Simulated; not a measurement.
System: corundum-type Al2O3, space group R-3c (No. 167), 10 atoms in the primitive cell.

Space group R-3c:H (No. 167). a = 4.760 Å, b = 4.760 Å, c = 12.996 Å, α = 90.00°, β = 90.00°, γ = 120.00°
```csv
atom,site,symmetry,x,y,z
Al,12c,3.,0.6667,0.3333,0.1855
O,18e,.2,0.9733,0.6400,0.0833
```

Level of theory: PBEsol, PseudoDojo standard (PBEsol files), no spin polarisation, no spin-orbit coupling, 7×7×7 k mesh, 1143 eV cutoff.

Predict the main features of the band structure. The path is Γ–L–B1|B–Z–Γ–X|Q–F–P1–Z|L–P.

The bands leave a gap. The gap along this path is 6.16 eV and direct: both edges lie at Γ. The top valence level at Γ is a single band, not degenerate (spin aside). The next level lies only 0.04 eV lower. The direct gaps are 6.16 eV at Γ and 8.96 eV at Z.

LDA, GGA and most meta-GGA functionals understate gaps. In reduced coordinates of the cell that was run, L is (0.5, 0, 0), B1 is (0.5, 0.234, −0.234), B is (0.766, 0.5, 0.234), Z is (0.5, 0.5, 0.5), X is (0.367, 0, −0.367), Q is (0.633, 0.367, 0), F is (0.5, 0.5, 0) and P1 is (0.633, 0.633, 0.234).

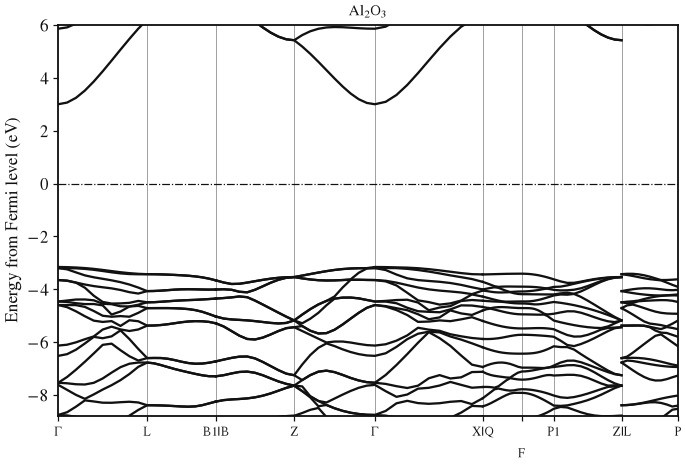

Band structure. Energies are counted from the Fermi level.

Run time: the PBEsol band structure behind this (10 atoms in its input) took 37 s (wall time) on 2 threads of Intel Xeon at 2.6 GHz (Ice Lake), with a peak memory of 1.1 GiB. Command: `dft run input.yaml --threads 2 --pin off --max-ram 5120MiB --backend cpu --events-out ev --progress --plain --runs-dir out`. The host was shared with other jobs. The program was a development build.
